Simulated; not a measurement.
# V_K (site 2) (−1) in a 60-atom cell of K3YF6 (P2_1/c), part 2 of 2

One charge state (−1) of a vacancy in K3YF6 (P2_1/c), run in a cell of 60 host atoms with 1 K taken out.

Plane-wave PAW DFT, PBEsol; relaxation and single points of a defect supercell at fixed charge in a uniform background.

So far: The structure; Relaxation, PBEsol.

## (3) Levels and charges at this geometry

Level of this step: plane-wave PAW DFT, PBEsol; single point of a charged defect supercell on the structure relaxed with PBEsol.

Defect states can disperse in a cell of this size, so the energy is taken again at a 2×2×2 shifted mesh, on the relaxed structure. This run also reports how far each state near the gap is spread.

The sampling is now a 2×2×2 shifted mesh.

qm1.point/input.yaml reads:

```yaml
crystal:
  checkpoint: "../qm1.relax.run"
  host: checkpoint
total_charge: -1
basis:
  ecutwfc: 420
  xc_grid: 2
hamiltonian:
  xc: pbesol
kpoints:
  mp_grid: { grid: [2, 2, 2], shift: [0.5, 0.5, 0.5] }
scf:
  occupations: { method: fermi_dirac, width: 0.01 }
  max_iter: 80
output:
  forces: true
  eigenvalues: true
  charged_corrections:
    epsilon: [2.04, 2.03, 2.02]
    static_epsilon: [[8.87, 0.0, -5.17], [0.0, 8.32, 0.0], [-5.17, 0.0, 21.25]]
    defect_position: [0.425375, 0.127711, 0.742106]
  eigenstates: { localisation: true }
  populations: true
  band_densities: [{ bands: [v1, v1] }, { bands: [c1, c1] }]
  write_density: true
  write_potential: true
  volumetric_format: npy
  elf: true
checkpoint:
  read: "../qm1.relax.run"
  write: "../qm1.point.run"
  compress: false
  write_wavefunctions: false
  write_every: 100000
```

On the command line:

```
dft run input.yaml --threads 4 --pin off --max-ram 7536MiB --backend cpu --events-out ev --progress --plain --runs-dir out
```

Numbers of over 12 decimals in the logs are rounded to 6 here.

The program printed:

```text
[...]
crystal.checkpoint: the structure is that of <dir>, a `relax` run, at its step 6: its result, under pbesol at a charge of -1 e; 59 atoms read, 0 with a starting moment; crystal.structure_sha256 for this input is
[...]
Crystal: 59 atoms, lattice volume = 1104.709 Å³
Basis set: ecut = 420 eV, 21597 PW (Γ), exchange–correlation on 192×128×150 points (8 copies of the dense FFT grid, shifted against one another)
Bands: 295, of which v1, the nominal top of the filled ones, is band 236 counted from 1 (235 counted from 0)
Symmetry: 1 space group operations
[...]
k-points: 4 of 8 (time reversal used)
[...]
Stability of the state it starts from, as read at its close in the unpolarized treatment: not read negative (Ritz values of 1 − χ₀K, real part plus size of imaginary part, from 1.0 to 1.6, by its mixing steps under no symmetry)
[...]
iter 1 solved again at ethr=2.00e-7 eV; its pass at ethr=3.10e-3 eV (dr2=9.44e-4 eV) is discarded
[...]
SCF iter   3: F=-77451.061692 eV  HF=-77451.061692 eV  |F-HF|=6.75e-8  |Δ(HF+E_count)|=   7.91e-7  Δρ=3.43e-6  dr2=5.69e-8  ethr=2.12e-11  ⟨swp⟩=9.8  Hψ=7444  notcnv=0
SCF 1 converged in 3 iterations: F = -77451.061692 eV  dr2 = 5.69e-8
[...]
WARN: The input density's exchange-correlation potential varies sharply where the density is thin. Do not read a vacuum level from v_tot or v_xc, or from such a field of the output density. [...]
SCF converged after 3 iterations
Free energy (F): -77451.061692 eV
[...]
Internal energy: -77451.061692 eV  (E = F + TS)
E sigma→0 (E₀):  -77451.061692 eV
Fermi energy:    4.162074 eV
[...]
--- Forces (eV/Å), atoms counted from 1 ---
  atom   1  K     -0.00012379    -0.00014093     0.00063370
  atom   2  K      0.00056464     0.00076663     0.00052076
  [... 10 atoms left out ...]
  atom  13  K      0.00133841     0.00079368    -0.00007874
  [... 2 atoms left out ...]
  atom  16  K      0.00035808    -0.00038573     0.00046121
  [... 14 atoms left out ...]
  atom  31  F      0.00014644    -0.00036883    -0.00035819
  [... 2 atoms left out ...]
  atom  34  F      0.00095610     0.00055928    -0.00226860
  [... 2 atoms left out ...]
  atom  37  F      0.00049756    -0.00037249     0.00009397
  [... 2 atoms left out ...]
  atom  40  F      0.00021713     0.00033288     0.00014951
  [... 2 atoms left out ...]
  atom  43  F      0.00012137    -0.00042437    -0.00055533
  [... 5 atoms left out ...]
  atom  49  F     -0.00089580     0.00011156    -0.00001673
  [... 4 atoms left out ...]
  atom  54  F      0.00018360    -0.00030242     0.00056156
  [... 3 atoms left out ...]
  atom  58  F     -0.00171797    -0.00101763    -0.00131491
  [... 1 atom left out ...]
  max |Σ_I F_I| component: 2.67e-5 eV/Å
--- Charged-cell corrections in eV (Makov–Payne, q = -1.000 e, ε = [2.040, 2.030, 2.020] of the electrons, [[8.870, 0.000, -5.170], [0.000, 8.320, 0.000], [-5.170, 0.000, 21.250]] with the ions) ---
[...]
F Makov-Payne    = n/a  (the rows are of the electrons' constant alone; dft place-levels tells what screens the charge)
[...]
--- Band table (eV) ---
[...]
[... further k-points left out ...]
--- Löwdin populations: 59 sites ---
  site symbol       q [e]
     0      K      8.1413
     1      K      8.1381
  [... 10 atoms left out ...]
    12      K      8.1434
  [... 2 atoms left out ...]
    15      K      8.1443
  [... 14 atoms left out ...]
    30      F      7.5913
  [... 2 atoms left out ...]
    33      F      7.5905
  [... 2 atoms left out ...]
    36      F      7.5871
  [... 2 atoms left out ...]
    39      F      7.6026
  [... 2 atoms left out ...]
    42      F      7.6022
  [... 5 atoms left out ...]
    48      F      7.5991
  [... 4 atoms left out ...]
    53      F      7.5844
  [... 3 atoms left out ...]
    57      F      7.5996
  [... 1 atom left out ...]
  spilling = 0.003728 (of n_electrons = 472.000000)
--- Band densities, each state counted as filled ---
  window                                       electrons  max residual (eV)  cut levels
  bands: [v1, v1]                               2.000000            9.0e-10           0
  bands: [c1, c1]                               2.000000             4.4e-4           0
```

It took 37 s on 4 threads of Intel Xeon 6975P-C (Granite Rapids), shared host; peak memory 5.2 GiB.

Under PBEsol at a 2×2×2 shifted mesh the largest force component on this structure is 0.00 eV/Å.

States next to the filling edge at the first k-point, on the run's own zero (eigenstates.tsv). The participation number counts the atoms that a state is spread over, of 59; bands count from 0.

```csv
spin,band,energy (eV),occupation,participation,largest share on,share
both,230,0.649,2.00,9.3,F34,0.24
both,231,0.659,2.00,7.1,F37,0.30
both,232,0.702,2.00,12.0,F34,0.17
both,233,0.708,2.00,11.6,F54,0.16
both,234,0.738,2.00,9.6,F38,0.17
both,235,0.748,2.00,9.2,F37,0.23
both,236,7.855,0.00,54.3,F54,0.03
both,237,8.033,0.00,53.8,F31,0.03
both,238,8.979,0.00,45.6,F54,0.04
both,239,9.078,0.00,36.7,Y21,0.07
both,240,9.157,0.00,17.6,Y20,0.16
```

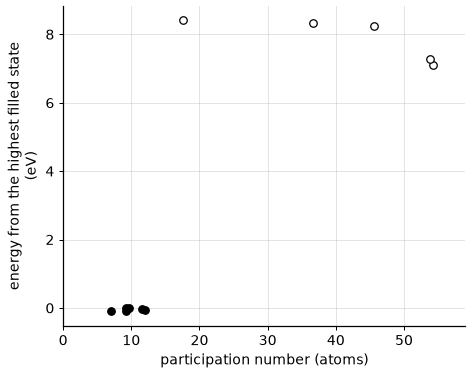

States next to the filling edge at the first k-point: energy against spread. Filled marks are occupied, open marks empty.

Under PBEsol at the first k-point of a 2×2×2 shifted mesh, the highest filled state is spread over 9 of 59 atoms, and the lowest empty one, 7.11 eV above it, is spread over 54 of 59 atoms.

Löwdin populations of the atoms near the centre, and their excess over far atoms of the same element, which can also hold differences between inequivalent host sites (the log counts sites from 0):

```csv
atom,distance from the centre (Å),electrons,excess
F54,2.86,7.584,-0.017
F31,2.86,7.591,-0.010
F37,2.94,7.587,-0.015
F34,3.04,7.590,-0.011
F40,3.30,7.603,0.001
F58,3.33,7.600,-0.002
F49,3.39,7.599,-0.003
K13,3.50,8.143,-0.002
```

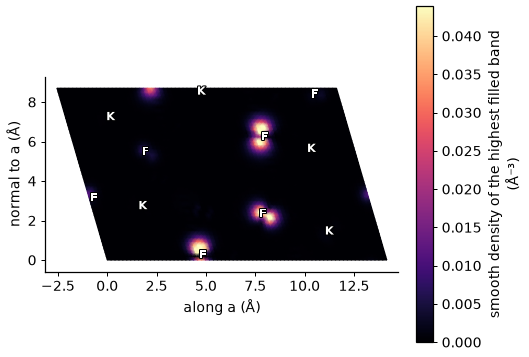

Smooth density of the highest filled band in the ab plane at fractional z = 0.742, through the centre, with atoms of K and F within 0.45 Å of it.

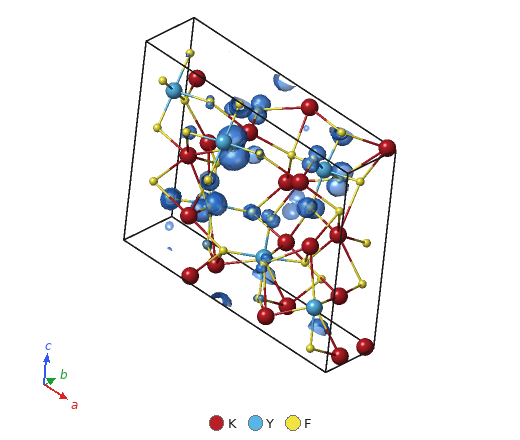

Surface of smooth density of the highest filled band = 0.02 Å⁻³, which holds about 70 % of the integral of its size. Bonds to atoms that aren't drawn are left out.

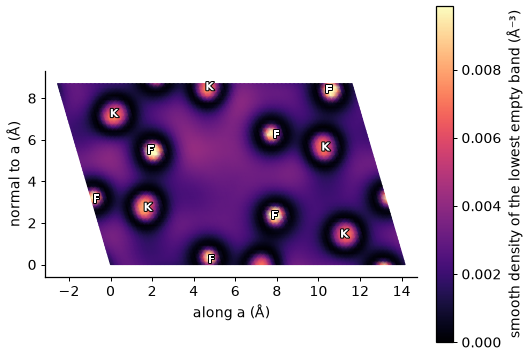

Smooth density of the lowest empty band in the ab plane at fractional z = 0.742, through the centre, with atoms of K and F within 0.45 Å of it.

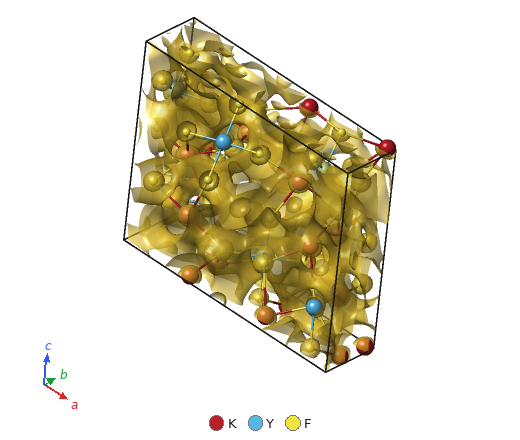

Surface of smooth density of the lowest empty band = 0.0019 Å⁻³, which holds about 70 % of the integral of its size. Bonds to atoms that aren't drawn are left out.

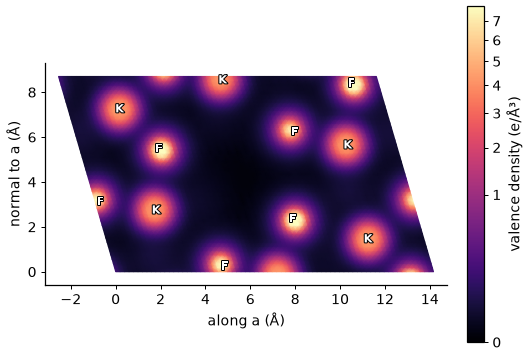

Valence density in the ab plane at fractional z = 0.742, through the centre, with atoms of K and F within 0.45 Å of it. It is the smooth field of the valence electrons, not physical close to the nuclei. The colour scale is stretched toward low values.

From the caveats of place-levels on the PBEsol run of this state at a 2×2×2 shifted mesh, each cut to its opening words:

- charge −1: it parts from the run at its places by a charge that spreads by about 4 Å along one vector (1.4 Å or more is wide), by its potential at epsilon [2.04, 2.03, [...]

## (4) Outcome

| Item | Value |
| --- | --- |
| charge | −1 |
| total moment | none, the run has no spin polarisation |
| energy gained in the first finished relaxation of this state as set up | 1.25 eV, from the randomly displaced start |
| largest displacement from the ideal sites | 0.47 Å |
| atoms nearest to the centre | F 2.86, F 2.86, F 2.94, F 3.04, F 3.30, F 3.33 Å |
| highest filled state at the first k-point | spread over 9 of 59 atoms |
| lowest empty state at the first k-point | 7.11 eV above it, spread over 54 of 59 atoms |

At charge −1 the cell relaxes by 1.25 eV from its start (a figure that depends in part on that start) in its first finished relaxation; after the last one (PBEsol) atoms stand up to 0.47 Å from the ideal sites; at the first k-point the highest filled state is spread over 9 of 59 atoms and the lowest empty one lies 7.11 eV above it. place-levels (PBEsol) holds charge −1 at 0 μB, and puts (0/−1) at 0.10 eV above the valence top, with a gap of 6.62 eV. The energy fell by 1.250 eV from the randomly displaced start; against the sites as typed, F40 ends farthest off, by 0.47 Å, once the mean shift is taken out. Against a neutral run at the same places, place-levels reads the difference in charge as wide (4.01 Å where it is widest against the cell, wide from 1.44 Å); the carrier so read can be that of either run. Keep in mind: PBEsol makes the gap too small and tends to spread out bound carriers.

[Logs are printed without paths, hosts, clocks, repeated set-up lines and the standing remarks that a program may print on its own settings, such as how far it seeks lower states.]

[Hosts, paths, dates, database ids (printed as entryN), source tags and the programs' standing remarks are cut or masked in the printed files.]

[A defect's name tells the site on which it was built; relaxed atoms can leave that site.]

[For some hosts the program warned that the k-mesh of the response run may be too coarse for force constants and the static dielectric constant; such warnings are not shown here.]
